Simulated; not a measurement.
# Band-structure calculation, with input and output: LiNO$_{3}$

- system: LiNO$_{3}$ (10 atoms in the cell)
- method: DFT PBEsol, scalar-relativistic, plane waves, PAW, no spin polarisation

The structure derives from a Materials Project entry. Figures and captions count atoms from 1; the log counts them from 0 in places.

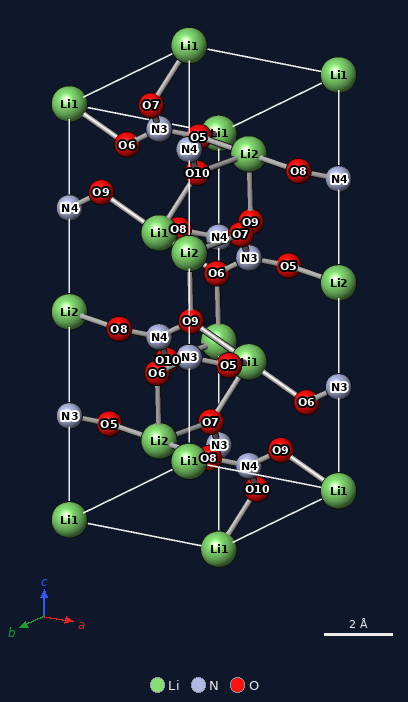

The structure as given in the input (ball-and-stick view of the cell 3 times as large as that of the calculation, set on its symmetry axes, seen at an oblique angle; atoms are numbered from 1 in the order of the input). An atom can appear more than once, as a periodic image.

**Input**
```yaml
crystal:
  lattice:
    - [2.3457241208, 1.3543044526, 4.9843635109]
    - [-2.3457241208, 1.3543044526, 4.9843635109]
    - [0.0, -2.7086089052, 4.9843635109]
  atoms:
    - { symbol: Li, position: [0.0, 0.0, 0.0] }
    - { symbol: Li, position: [0.5, 0.5, 0.5] }
    - { symbol: "N", position: [0.25, 0.25, 0.25] }
    - { symbol: "N", position: [0.75, 0.75, 0.75] }
    - { symbol: O, position: [0.5172244785, 0.9827755215, 0.25] }
    - { symbol: O, position: [0.25, 0.5172244785, 0.9827755215] }
    - { symbol: O, position: [0.9827755215, 0.25, 0.5172244785] }
    - { symbol: O, position: [0.4827755215, 0.0172244785, 0.75] }
    - { symbol: O, position: [0.75, 0.4827755215, 0.0172244785] }
    - { symbol: O, position: [0.0172244785, 0.75, 0.4827755215] }
basis:
  ecutwfc: 420
kpoints:
  mp_grid: { grid: [6, 6, 6] }
  band_path:
    path:
      - [[0.0, 0.0, 0.0], [0.5, 0.5, 0.5], [0.78411556, 0.21588444, 0.5]]
      - [[0.5, -0.21588444, 0.21588444], [0.5, 0.0, 0.0], [0.0, 0.0, 0.0], [0.35794222, -0.35794222, 0.0]]
      - [[0.64205778, 0.0, 0.35794222], [0.5, 0.0, 0.5], [0.0, 0.0, 0.0]]
    npoints: 14
hamiltonian:
  xc: pbesol
scf:
  occupations: { method: gaussian, width: 0.02 }
  n_extra_bands: 25
output:
  forces: true
  stress: true
  eigenvalues: true
  populations: true
  dos: { projected: true, de: 0.02, nscf_kmesh: { grid: [9, 9, 9] } }
  bader: true
  write_density: true
  write_potential: true
  elf: true
  volumetric_format: npy
```

Command:
```bash
dft run input.yaml --threads 2 --pin off --max-ram 5120MiB --backend cpu --events-out ev --progress --plain --runs-dir out
```

**What the program printed**
```
scf.n_extra_bands = 25 over 26 filled bands (N_el = 52.0): the run solves 51 bands
Engine: dft, x86_64-unknown-linux-gnu
Pseudopotentials: kind: paw
Pseudopotential: Li, paw, valence charge 3, recommended cutoff 420 eV (normal), Li.paw
Pseudopotential: N, paw, valence charge 5, recommended cutoff 420 eV (normal), N.paw
Pseudopotential: O, paw, valence charge 6, recommended cutoff 420 eV (normal), O.paw
Functional definition: PBEsol
  exchange = pbesol_x
  correlation = pbesol_c
Crystal: 10 atoms, lattice volume = 95.007 Å³
Basis set: ecut = 420 eV, 1889 PW (Γ), exchange–correlation on 80×80×80 points (8 copies of the dense FFT grid, shifted against one another)
Bands: 51, of which v1, the nominal top of the filled ones, is band 26 counted from 1 (25 counted from 0)
Symmetry: 12 space group operations
Space group: R-3c (ITA 167), of the structure as read, at distance tolerance 4.6e-5 Å
k-points: 32 of 216
Non-local potential: Li, projectors of the file, l = 0: 3, l = 1: 2, l = 2: 1
Non-local potential: N, projectors of the file, l = 0: 2, l = 1: 2, l = 2: 1
Non-local potential: O, projectors of the file, l = 0: 2, l = 1: 2, l = 2: 1
PAW form: soft (Blöchl's): semilocal exchange-correlation on the pseudo side does not see the compensation charge
PAW frozen core: N, regenerated for the run's functional, and the local potential with it (the file was generated under x = pbe(κ = 0.804, μ = 0.2195149727645171), c = pbe(β = 0.06672455060314922))
PAW frozen core: O, regenerated for the run's functional, and the local potential with it (the file was generated under x = pbe(κ = 0.804, μ = 0.2195149727645171), c = pbe(β = 0.06672455060314922))
PAW one-centre angular grid: Li, 110 points (default); XC on 64 Gauss nodes
PAW one-centre angular grid: N, 110 points (default); XC on 64 Gauss nodes
PAW one-centre angular grid: O, 110 points (default); XC on 64 Gauss nodes
Initial density: superposition of atomic densities (neutral atoms: chi_scale 0, normalization atom), corrected by the library's trained network
Initial wavefunctions: pseudopotential atomic-orbital guess
Functional: x = pbesol(κ = 0.804, μ = 0.12345679012345678), c = pbesol(β = 0.046)
SCF iter   1: F=—  HF=-4523.502396 eV  |F-HF|=—  |Δ(HF+E_count)|=         —  Δρ=1.05e-2  dr2=6.66e-2  ethr=1.77e-3  ⟨swp⟩=6.0  Hψ=7762  notcnv=0  defer=97
preconditioner: auto → Resta (q_TF=auto, 2.468 Å⁻¹)  ε∞=2.4  [insulator: Δε(μ)=3.075 eV  Ē_g=22.290 eV  σ=0.020 eV  W_gap=1.00  n_scr=20 (ndim 8)  ℏωp=26.4 eV  f_vac=0.010  D(μ)=0.00/eV (n_scr^D=0)  ε∞_Penn≈2.4]
SCF iter   2: F=—  HF=-4523.484682 eV  |F-HF|=—  |Δ(HF+E_count)|=   1.77e-2  Δρ=4.06e-3  dr2=1.16e-2  ethr=1.28e-4  ⟨swp⟩=2.0  Hψ=2089  notcnv=0  defer=599
SCF iter   3: F=—  HF=-4523.481861 eV  |F-HF|=—  |Δ(HF+E_count)|=   2.82e-3  Δρ=5.36e-4  dr2=2.00e-4  ethr=2.22e-5  ⟨swp⟩=2.0  Hψ=1810  notcnv=0  defer=599
SCF iter   4: F=—  HF=-4523.481927 eV  |F-HF|=—  |Δ(HF+E_count)|=   6.58e-5  Δρ=6.58e-5  dr2=3.39e-6  ethr=3.85e-7  ⟨swp⟩=2.4  Hψ=1840  notcnv=0  defer=599
SCF iter   5: F=—  HF=-4523.481940 eV  |F-HF|=—  |Δ(HF+E_count)|=   1.36e-5  Δρ=1.03e-5  dr2=6.42e-8  ethr=6.52e-9  ⟨swp⟩=2.0  Hψ=1615  notcnv=0  defer=599
SCF iter   6: F=-4523.481941 eV  HF=-4523.481941 eV  |F-HF|=1.30e-9  |Δ(HF+E_count)|=   1.68e-7  Δρ=1.32e-6  dr2=1.16e-9  ethr=1.23e-10  ⟨swp⟩=13.0  Hψ=11084  notcnv=0
SCF 1 converged in 6 iterations: F = -4523.481941 eV  dr2 = 1.16e-9
  greatest PAW one-centre occupation: 1.000 electrons in one spin orbital (limit 2), on the Li atom at site 1 (counted from 0), in its partial waves of l = 0
NSCF: frozen V_eff on 101 k-points
NSCF: frozen V_eff on 85 k-points
SCF converged after 6 iterations
Free energy (F): -4523.481941 eV
Harris-Foulkes:  -4523.481941 eV  (|F-HF|=1.30e-9)
Internal energy: -4523.481941 eV  (E = F + TS)
E sigma→0 (E₀):  -4523.481941 eV
Fermi energy:    4.423994 eV
--- Per-component energies (eV) ---
  E_band       = -445.554865
  E_kinetic    = 1353.018544
  E_local      = -3308.653415  (includes V_loc(G=0)·N_el)
  E_nonlocal   = 316.736687
  E_hartree    = 1100.084953
  E_xc         = -570.119624
  E_vxc        = -730.515863  (∫ρ·V_xc dr)
  E_paw        = -1198.402634  (= ΣΔE_a)
  E_vpaw       = -276.325479  (= ΣTr[D̂ρ^β])
  E_aug_tail   = 0.014737  (compensation charges beyond the density's cutoff)
  E_ewald      = -2216.429114
  E_core_change = 0.267925  (= ΣΔE_core)
  E_smearing   = -0.000000  (= −TS)
  E_closure    = 0.000000  (closes the sum)
  Σ components = -4523.481941   (vs F -4523.481941, Δ=0.00e0)
--- Forces (eV/Å), atoms counted from 1 ---
  atom   1  Li    -0.00000000    -0.00000000     0.00000000
  atom   2  Li     0.00000000    -0.00000000    -0.00000000
  atom   3  N     -0.00000000     0.00000000     0.00000000
  atom   4  N      0.00000000     0.00000000     0.00000000
  atom   5  O     -0.00016115    -0.00000000     0.00000000
  atom   6  O      0.00008057    -0.00013956     0.00000000
  atom   7  O      0.00008057     0.00013956    -0.00000000
  atom   8  O      0.00016115    -0.00000000    -0.00000000
  atom   9  O     -0.00008057     0.00013956    -0.00000000
  atom  10  O     -0.00008057    -0.00013956     0.00000000
  max |Σ_I F_I| component: 4.63e-18 eV/Å
--- Stress (GPa, compression-positive) ---
        0.001793       0.000000       0.000000
       -0.000000       0.001793       0.000000
       -0.000000       0.000000       0.010134
  P = ⅓ Tr σ = 0.0046 GPa (0.046 kbar)
--- Band table (eV; the first three rows and the last of 32) ---
  k-point 0: bands = ["-39.5222", "-39.5185", "-22.9482", "-22.7077", "-17.2576", "-17.2576", "-17.1230", "-17.1230", "-7.1704", "-6.8982", "-5.6907", "-4.6781", "-4.6781", "-4.3129", "-4.3129", "-4.2711", "0.7218", "0.7218", "0.7644", "0.7644", "1.2660", "1.2660", "1.9301", "1.9706", "1.9706", "2.1005", "5.9919", "6.6947", "9.6323", "11.9798", "14.0834", "14.0834", "14.3801", "14.6938", "15.1014", "15.1014", "15.3667", "15.3667", "16.7666", "17.0632", "18.2091", "18.4831", "18.4831", "18.5468", "18.5468", "19.4488", "19.9262", "19.9262", "20.2726", "21.7298", "24.3049"]
  k-point 1: bands = ["-39.5219", "-39.5187", "-22.9258", "-22.7158", "-17.2767", "-17.2569", "-17.1552", "-17.1397", "-7.0422", "-6.7873", "-5.6175", "-4.6478", "-4.6256", "-4.5437", "-4.2946", "-4.1568", "0.5276", "0.5506", "0.6685", "0.7158", "1.1858", "1.2118", "1.7564", "1.8113", "2.2105", "2.3151", "6.0645", "6.6986", "9.9962", "12.2125", "13.4243", "13.8214", "14.0382", "14.6962", "15.2791", "15.3161", "15.6225", "15.8210", "16.7970", "17.4966", "17.6592", "18.0611", "18.2503", "18.8073", "19.0673", "19.4495", "19.8899", "20.0989", "21.5107", "21.7816", "23.6704"]
  k-point 2: bands = ["-39.5212", "-39.5194", "-22.8683", "-22.7451", "-17.3047", "-17.2483", "-17.2289", "-17.1800", "-6.7464", "-6.5794", "-5.3937", "-4.8308", "-4.5613", "-4.5057", "-4.2909", "-4.1962", "0.1716", "0.2387", "0.3704", "0.5801", "1.0216", "1.2233", "1.5408", "1.6087", "2.5608", "2.6608", "6.2547", "6.6468", "10.8471", "12.2208", "12.8441", "13.2220", "13.9811", "14.1194", "15.6679", "15.7482", "16.1817", "16.4082", "16.8658", "17.4438", "17.4502", "18.2227", "18.3854", "18.9346", "19.1467", "19.1802", "20.1384", "21.1499", "21.7359", "23.3675", "23.4212"]
  k-point 31: bands = ["-39.5204", "-39.5204", "-22.8294", "-22.8294", "-17.1917", "-17.1917", "-17.1917", "-17.1917", "-7.1799", "-7.1799", "-4.7831", "-4.7831", "-4.4806", "-4.4806", "-4.4806", "-4.4806", "0.8570", "0.8570", "0.8570", "0.8570", "1.4471", "1.4471", "1.4471", "1.4471", "1.9796", "1.9796", "6.0910", "6.0910", "11.0883", "11.0883", "14.1196", "14.1196", "14.1196", "14.1196", "15.0396", "15.0396", "16.1510", "16.1510", "17.4433", "17.4433", "17.4433", "17.4433", "17.8679", "17.8679", "19.4654", "19.4654", "19.4654", "19.4654", "21.9830", "21.9830", "26.3713"]
--- Löwdin populations: 10 sites ---
  site symbol       q [e]
     0     Li      2.2855
     1     Li      2.2855
     2      N      4.1761
     3      N      4.1761
     4      O      6.4304
     5      O      6.4304
     6      O      6.4304
     7      O      6.4304
     8      O      6.4304
     9      O      6.4304
  spilling = 0.009504 (of n_electrons = 52.000000)
--- Bader charges: 10 sites ---
  site symbol  charge [e]  shift [e]
     0     Li      0.9084     0.0007
     1     Li      0.9084     0.0007
     2      N      0.8885     0.0021
     3      N      0.8885     0.0021
     4      O     -0.5989     0.0005
     5      O     -0.5989     0.0005
     6      O     -0.5989     0.0005
     7      O     -0.5990     0.0005
     8      O     -0.5990     0.0005
     9      O     -0.5990     0.0005
  estimated error of the sums over rays = 4.8e-4 e
```

**File bader_charges.tsv**
```
# site	symbol	x_ang	y_ang	z_ang	partial_charge_e	electrons	volume_ang3	relative_density_drop	shared_charge_e	partial_wave_shift_e
# quadrature_error_electrons = 4.8e-4
0	Li	0.0000	0.0000	0.0000	0.90837	2.09163	3.27	-	0.90837	0.00069
1	Li	0.0000	0.0000	7.4765	0.90837	2.09163	3.27	-	0.90837	0.00069
2	N	0.0000	0.0000	3.7383	0.88846	6.11154	5.28	-	0.88846	0.00207
3	N	0.0000	0.0000	11.2148	0.88854	6.11146	5.28	-	0.88854	0.00207
4	O	-1.0921	1.3543	8.7226	-0.59893	8.59893	12.99	-	-0.59893	0.00046
5	O	-0.6268	-1.6229	8.7226	-0.59893	8.59893	12.99	-	-0.59893	0.00046
6	O	1.7189	0.2686	8.7226	-0.59894	8.59894	12.99	-	-0.59894	0.00046
7	O	1.0921	-1.3543	6.2305	-0.59897	8.59897	12.99	-	-0.59897	0.00046
8	O	0.6268	1.6229	6.2305	-0.59897	8.59897	12.99	-	-0.59897	0.00046
9	O	-1.7189	-0.2686	6.2305	-0.59899	8.59899	12.99	-	-0.59899	0.00046
```

**File populations.tsv**
```
# site	symbol	l	j	q
# orbitals = lowdin
# n_electrons = 52.000000
# spilling = 0.009504
0	Li	0_1S	-	1.983696
0	Li	0_2S	-	0.301758
1	Li	0_1S	-	1.983696
1	Li	0_2S	-	0.301758
2	N	0_2S	-	1.022156
2	N	1_2P	-	3.153991
3	N	0_2S	-	1.022156
3	N	1_2P	-	3.153991
4	O	0_2S	-	1.720630
4	O	1_2P	-	4.709800
5	O	0_2S	-	1.720630
5	O	1_2P	-	4.709800
6	O	0_2S	-	1.720630
6	O	1_2P	-	4.709800
7	O	0_2S	-	1.720630
7	O	1_2P	-	4.709800
8	O	0_2S	-	1.720630
8	O	1_2P	-	4.709800
9	O	0_2S	-	1.720630
9	O	1_2P	-	4.709800
```

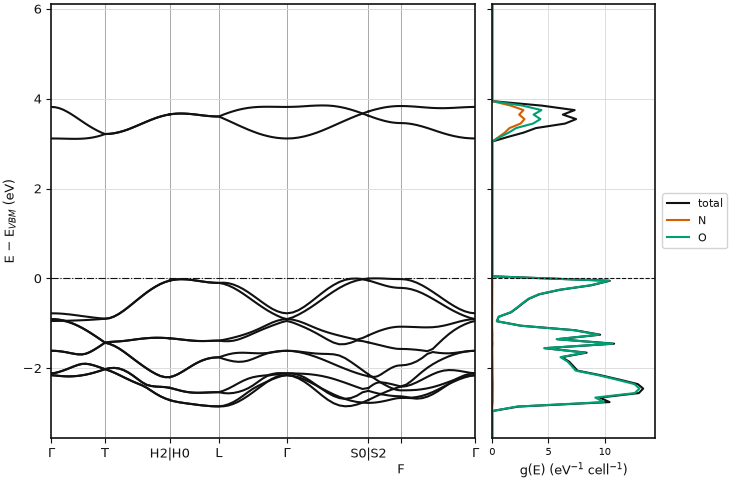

Band structure along Γ–T–H2|H0–L–Γ–S0|S2–F–Γ and density of states (projected on Löwdin-orthogonalised atomic shells), with energies from the valence-band top. There is a gap of 3.11 eV on this path, indirect, from S0 to between Γ and T.

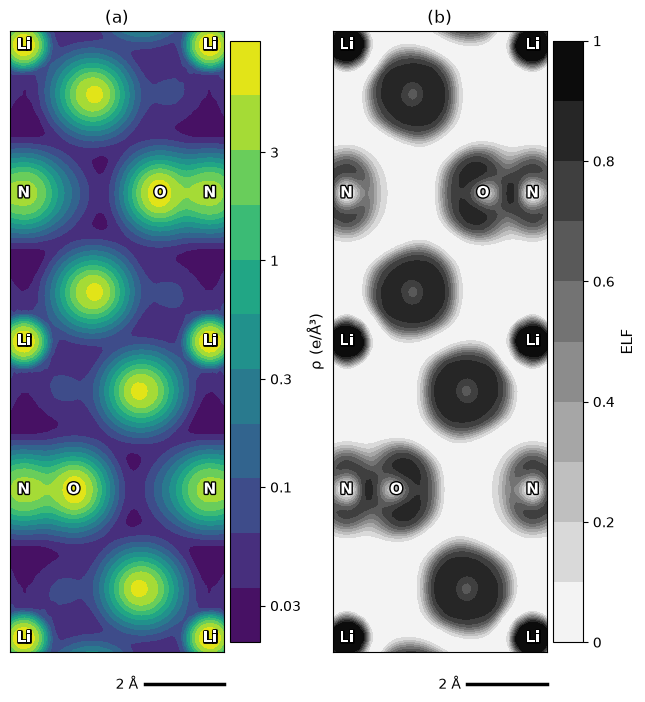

(a) valence charge density (pseudo); (b) electron localisation function on the (010) plane of the conventional cell. N–O (1.25 Å): the density is about 3.2 e/Å³ at the midpoint; the ELF peaks at about 0.85 between the atoms (inside overlapping PAW spheres, so only a guide) (a covalent bond). Away from the nuclei the density in this plane falls to 0.02 e/Å³ at its lowest. The strong features right at Li lie inside the PAW spheres (semicore, d or f shells) and say nothing about bonding. Core electrons are frozen (PAW), so the fields are smoothed inside the atomic spheres.

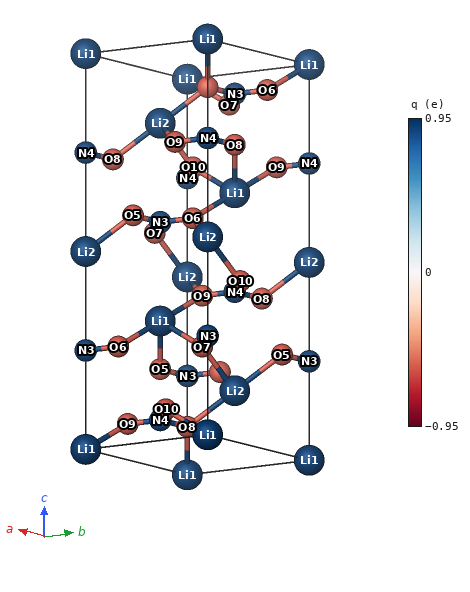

Bader charges, as the colour of each atom (ball-and-stick view of the cell 3 times as large as that of the calculation, set on its symmetry axes, seen at an oblique angle; atoms are numbered from 1 in the order of the input). By element: Li +0.91, N +0.89 and O −0.60 e.

**Results in brief**

- outcome: converged
- space group (tolerance 0.01 Å): R-3c (167)
- electrons treated: 52
- free energy: −4523.4819 eV
- Fermi energy: 4.424 eV
- gap on the k-point mesh: 3.12 eV
- gap on the band path: 3.11 eV
- pressure: 0.00 GPa
- largest force (length of the vector): under 0.001 eV/Å
- hardware: 2 threads of Intel Xeon @ 2.50GHz (Skylake/Cascade Lake), 189 GiB of memory available, shared host
- wall time: 2 min (CPU time 4 min)
- peak memory: 0.57 GiB
